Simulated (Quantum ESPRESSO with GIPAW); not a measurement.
# Parts of the ¹³C shielding in C₂H₃N

C₂H₃N (space group P2₁/c, No. 14). The magnetic shielding tensors come from a GIPAW calculation (PBEsol, Quantum ESPRESSO), after the atoms had been relaxed in the given cell. The method adds up four parts: the currents of the core electrons, of the valence electrons as smooth waves, and two corrections for what these waves miss close to the nucleus, one diamagnetic and one paramagnetic.

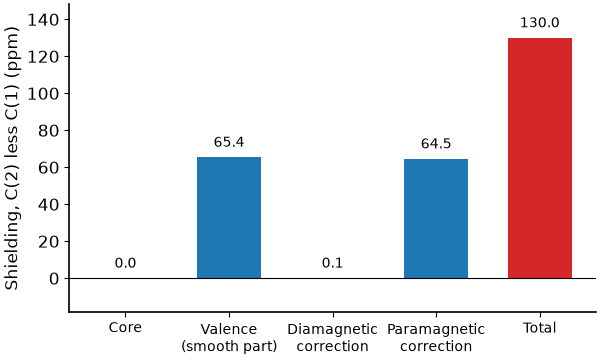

| site | neighbours | core | valence | diamagnetic corr. | paramagnetic corr. | shielding (ppm) |
| --- | --- | --- | --- | --- | --- | --- |
| C(1) | one N and one C at 1.17 to 1.44 Å | 200.0 | −53.8 | 4.8 | −113.8 | 37.1 |
| C(2) | one C and three H at 1.10 to 1.44 Å | 200.0 | 11.6 | 4.8 | −49.3 | 167.1 |

C(2) is shielded by 130.0 ppm more than C(1). The largest parts of the difference are 65.4 ppm from the smooth valence part and 64.5 ppm from the paramagnetic correction. The core part is that of the free atom and so the same on both.

Wall times in the study that this comes from, which may hold more runs than are used here (PBEsol, H3C2N, 24 atoms, k-mesh 4×2×2, cutoff 55 Ry), all on 4 MPI ranks of Arm Neoverse V1, shared host:

| program | run | wall time |
| --- | --- | --- |
| Quantum ESPRESSO's pw.x | SCF | 58 s |
| Quantum ESPRESSO's gipaw.x | NMR shieldings | 9.7 min |

Each time is that of one step. Some steps read the files of earlier runs, which need not all be listed here.

[This study's Quantum ESPRESSO runs used a patched development version (8.0dev).]
